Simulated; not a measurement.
# Cost against accuracy in the optics of CeSb

How far do the settings move the optical read-outs of CeSb? The cell comes from an older database entry, whose edges can differ from later determinations, mostly by under a per cent.

Main program and level: unnamed code; DFT, PBE, plane-wave PAW, default files, scalar-relativistic, independent-particle optical response without local fields.

The database entry behind the starting cell differs from later determinations by our own check (about 0.3 % short), so it need not match the best structure at ambient conditions.

In doubt: a part-filled 4f shell, where there is one, can sit in one of many states, so energies may not be the lowest and differences between runs may mislead.

**1. Set-up**

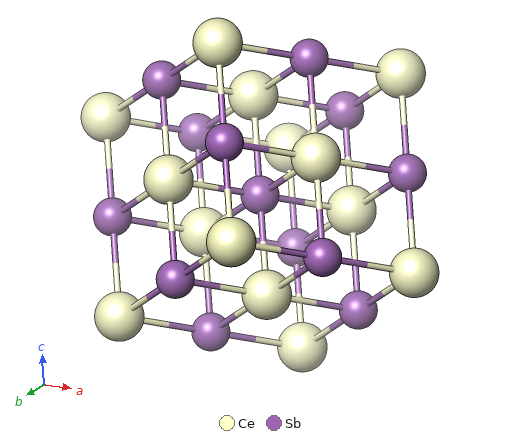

The starting structure, seen from a free direction (cerium light yellow, antimony purple). This picture shows the conventional cell, with its axes. Some periodic images of atoms are drawn too.

**2. Spectrum**

The spectrum is a sum over vertical transitions between filled and empty bands at the fixed density, so many empty bands are needed.

input.yaml

```yaml
crystal:
  lattice:
    - [0.0, 3.1995, 3.1995]
    - [3.1995, 0.0, 3.1995]
    - [3.1995, 3.1995, 0.0]
  atoms:
    - { symbol: Ce, position: [0.0, 0.0, 0.0], spin: 1.0 }
    - { symbol: Sb, position: [0.5, 0.5, 0.5] }
magnetization:
  spin_polarized: true
kpoints:
  mp_grid: { grid: [8, 8, 8] }
scf:
  occupations: { method: fermi_dirac, width: 0.1 }
hamiltonian:
  xc: pbe
  pseudopotentials: { kind: paw }
output:
  optics:
    e_range: [0, 30]
    de: 0.05
    sigma: 0.2
    drude_damping: 0.1
    nscf_kmesh: { grid: [11, 11, 11] }
    bands: auto
```

Run with:

```
dft run input.yaml --threads 2 --pin off --max-ram 5120MiB --backend cpu --events-out ev --progress --plain --runs-dir out
```

Numbers of over 12 decimals in the logs are rounded to 6 here.

The program printed:

```text
[...]
Crystal: 2 atoms, lattice volume = 65.505 Å³
Basis set: ecut = 420 eV, 1243 PW (Γ)
Bands: 24, of which v1, the nominal top of the filled ones, is band 14 counted from 1 (13 counted from 0)
[...]
Space group: Fm-3m (ITA 225), of the structure as read, at distance tolerance 4.0e-5 Å
[...]
k-points: 29 of 512
[...]
SCF 1 converged in 20 iterations: F = -13062.304186 eV  dr2 = 7.44e-13
[...]
SCF converged after 20 iterations
Magnetization: 0.8404 μB (13.9202 up, 13.0798 down)
[...]
Free energy (F): -13062.304186 eV
[...]
Fermi energy:    10.657139 eV
[...]
(head of the table of spectra)
# intraband_term = drude
# n_periodic_directions = 3
# eps1_interband_at_0(xx yy zz xy xz yz) = 47.849628 47.849628 47.849628 0.000000 0.000000 -0.000000
# eps1_interband_at_0_completed(xx yy zz) = 47.868213 47.868213 47.868213
# k_sum = mesh_cells
# eps2_relative_error = 0.0090
# drude_weight_relative_error = 0.0122
# eps1_interband_at_0_relative_error = 0.0159
# f_sum_interband_n_eff(xx yy zz) = 25.281534 25.281534 25.281534
# f_sum_interband_n_eff_momentum_only(xx yy zz) = 22.493300 22.493300 22.493300
# fermi_ev = 10.657274
# fermi_mp_grid = 11 11 11
# fermi_mp_shift = 0 0 0
# occupation_method = fermi_dirac
# smearing_width_ev = 1e-1
# drude_damping_ev = 1e-1
# drude_plasma_energy_squared_ev2(xx yy zz xy xz yz) = 3.295397 3.295397 3.295397 -0.000000 -0.000000 -0.000000
# drude_plasma_energy_ev(xx yy zz) = 1.815323 1.815323 1.815323
# f_sum_intraband_n_eff(xx yy zz) = 0.156556 0.156556 0.156556
# f_sum_n_eff(xx yy zz) = 25.438090 25.438090 25.438090 of n_electrons = 27.000000
```

Wall time 3.5 min (2 threads of Arm Neoverse N1, shared host); peak memory 1.5 GiB; 4.2 min of CPU time.

Numbers from this step:

- magnetization: 0.8404 μB
- absolute magnetization: 0.9137 μB
- site moments: 0.8088, -0.03347 μB
- main peak of the optical conductivity above 1 eV, first axis: 21.10 eV
- centre of weight of the strongest loss peak in the window: 23.46 eV
- Drude plasma energy, first axis: 1.815 eV
- bands summed: 71
- spectra valid up to: 35.92 eV
- program's estimate of the k-sum error in Im epsilon: 0.9 %
- electrons in the f-sum: 25.44

The Im ε, any direction has structure finer than the step of the table below, so its rows give means over 2.5 eV, whole bins alone (the curve runs from 0.3 to 30 eV). Peaks (eV: height): 1.35: 20.3, 21.10: 2.80.

The Im ε, any direction by photon energy; means over each step:

| photon energy (eV) | Im ε, any direction |
| --- | --- |
| 2.5 | 13.2 |
| 5.0 | 8.91 |
| 7.5 | 3.21 |
| 10.0 | 1.35 |
| 12.5 | 0.763 |
| 15.0 | 0.200 |
| 17.5 | 0.434 |
| 20.0 | 1.80 |
| 22.5 | 0.861 |
| 25.0 | 0.359 |
| 27.5 | 0.231 |

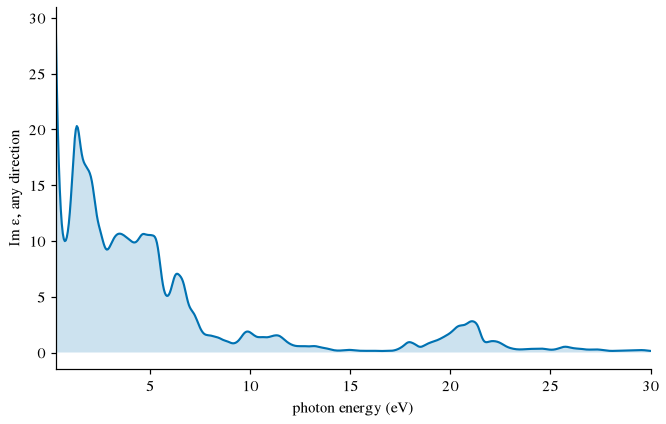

Im ε, any direction, plotted against photon energy.

**3. Settings drawn wide**

A run with unusual but legal settings.

input.yaml, as its differences from that of step 2:

```diff
@@ -14,2 +14,3 @@
   occupations: { method: fermi_dirac, width: 0.1 }
+  initial_density: { chi_scale: 0.0 }
 hamiltonian:
@@ -25 +26,3 @@
     bands: auto
+basis:
+  ecutrho_ratio: 8
```

The program printed:

```text
[...]
Crystal: 2 atoms, lattice volume = 65.505 Å³
Basis set: ecut = 420 eV, 1243 PW (Γ)
Bands: 24, of which v1, the nominal top of the filled ones, is band 14 counted from 1 (13 counted from 0)
[...]
k-points: 29 of 512
[...]
SCF 1 converged in 20 iterations: F = -13062.304184 eV  dr2 = 1.51e-14
[...]
SCF converged after 20 iterations
Magnetization: 0.8404 μB (13.9202 up, 13.0798 down)
[...]
Free energy (F): -13062.304184 eV
[...]
Fermi energy:    10.657137 eV
[...]
(head of the table of spectra)
# intraband_term = drude
# n_periodic_directions = 3
[...]
# eps1_interband_at_0_completed(xx yy zz) = 47.868221 47.868221 47.868221
# k_sum = mesh_cells
# eps2_relative_error = 0.0090
# drude_weight_relative_error = 0.0122
# eps1_interband_at_0_relative_error = 0.0159
# f_sum_interband_n_eff(xx yy zz) = 25.281532 25.281532 25.281532
# f_sum_interband_n_eff_momentum_only(xx yy zz) = 22.493300 22.493300 22.493300
# fermi_ev = 10.657272
# fermi_mp_grid = 11 11 11
# fermi_mp_shift = 0 0 0
# occupation_method = fermi_dirac
# smearing_width_ev = 1e-1
# drude_damping_ev = 1e-1
[...]
# drude_plasma_energy_ev(xx yy zz) = 1.815323 1.815323 1.815323
# f_sum_intraband_n_eff(xx yy zz) = 0.156556 0.156556 0.156556
# f_sum_n_eff(xx yy zz) = 25.438088 25.438088 25.438088 of n_electrons = 27.000000
```

It took 3.5 min on 2 threads; peak memory 1.5 GiB.

The Im ε has structure finer than the step of the table below, so its rows give means over 2 eV, whole bins alone (the curve runs from 0.3 to 30 eV). Peaks (eV: height): base run 1.4: 20.3, 21.1: 2.80; settings drawn wide 1.4: 20.3, 21.1: 2.80.

The runs together. Table of Im ε by photon energy; means over each step:

| photon energy (eV) | base run | settings drawn wide |
| --- | --- | --- |
| 2 | 14.6 | 14.6 |
| 4 | 10.3 | 10.3 |
| 6 | 6.99 | 6.99 |
| 8 | 1.86 | 1.86 |
| 10 | 1.38 | 1.38 |
| 12 | 0.948 | 0.948 |
| 14 | 0.337 | 0.337 |
| 16 | 0.158 | 0.158 |
| 18 | 0.587 | 0.587 |
| 20 | 1.80 | 1.80 |
| 22 | 1.31 | 1.31 |
| 24 | 0.315 | 0.315 |
| 26 | 0.363 | 0.363 |
| 28 | 0.196 | 0.196 |

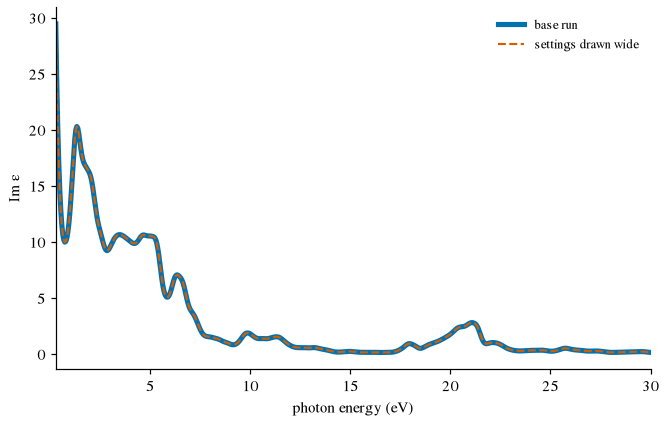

Im ε against photon energy.

The conductivity's main peak above 1 eV stays at 21.1 eV, the Drude plasma energy along the first axis stays at 1.82 eV and the centre of weight of the strongest loss peak stays at 23.5 eV, at about the same cost.

**4. Settings drawn wide**

input.yaml, as its differences from that of step 3:

```diff
@@ -13,4 +13,4 @@
 scf:
-  occupations: { method: fermi_dirac, width: 0.1 }
-  initial_density: { chi_scale: 0.0 }
+  occupations: { method: tetrahedron }
+  mixing: { preconditioner: local_kerker }
 hamiltonian:
@@ -26,3 +26 @@
     bands: auto
-basis:
-  ecutrho_ratio: 8
```

The program printed:

```text
[...]
Crystal: 2 atoms, lattice volume = 65.505 Å³
Basis set: ecut = 420 eV, 1243 PW (Γ)
Bands: 18, of which v1, the nominal top of the filled ones, is band 14 counted from 1 (13 counted from 0)
[...]
k-points: 29 of 512
[...]
SCF converged after 16 iterations
Magnetization: 0.9131 μB (13.9565 up, 13.0435 down)
[...]
Free energy (F): -13062.206576 eV
[...]
Fermi energy:    10.693756 eV
[...]
Bands: 24, of which v1, the nominal top of the filled ones, is band 14 counted from 1 (13 counted from 0)
[...]
SCF 2 converged in 7 iterations: F = -13062.206576 eV  dr2 = 2.78e-12
[...]
SCF converged after 23 iterations (16 of them on 18 bands)
Magnetization: 0.9131 μB (13.9565 up, 13.0435 down)
[...]
Free energy (F): -13062.206576 eV
[...]
Fermi energy:    10.693802 eV
[...]
(head of the table of spectra)
# intraband_term = absent (no smearing gave the fillings)
# f_sum_interband_n_eff(xx yy zz) = 24.219810 24.219810 24.219810
# f_sum_interband_n_eff_momentum_only(xx yy zz) = 22.465772 22.465772 22.465772
# n_electrons = 27.000000
# n_bands = 65
# n_bands_set_by = photon_energy
# valid_up_to_ev = 33.125947
# evaluated_top_ev = 73.500000
# all_electron_strengths = true
# band_completion = not_completed (unsmeared_fillings)
```

Elapsed: 43 s, on 2 threads; peak memory 0.47 GiB; 67 s of CPU time.

Read-outs, printed or worked out from the files:

```
magnetization          : 0.9131 μB
absolute magnetization : 0.9743 μB
site moments           : 0.8598, -0.02791 μB
```

**5. Outcome**

```json
{
  "main peak of the optical conductivity above 1 eV, first axis": "21.1 eV",
  "Drude plasma energy, first axis": "1.82 eV",
  "centre of weight of the strongest loss peak in the window, first axis": "23.5 eV"
}
```

The Drude plasma energy along the first axis changes by under 1 % in “settings drawn wide”. Along x the bare Drude plasma energy is 1.8 eV; Re ε first rises through zero at 0.39 eV, far lower, because interband transitions screen the carriers. Im ε is 21 there, so the loss peak at that energy is weak. In the base run ε includes the program's bounded estimate of what the bands above those summed add. The carriers' damping of 0.1 eV is typed, not computed; at 0.8 eV the carriers give 6 % of Im ε along the first axis; the rest comes from the sum over bands, which at low energy also holds close bands and the noise of the mesh. Open f shells are treated without a Hubbard term, which puts f bands too near the Fermi level. Spin-orbit coupling is left out although heavy atoms are present. The magnetic state comes from one start and need not be the lowest. The Fermi-Dirac width of 0.1 eV acts as an electron temperature of 1200 K in the carriers' term.

[Logs are printed without paths, hosts, clocks, repeated set-up lines and the standing remarks that a program may print on its own settings, such as how far it seeks lower states.]

[Hosts, paths, dates, database ids (printed as entryN), source tags and the programs' standing remarks are cut or masked in the printed files.]
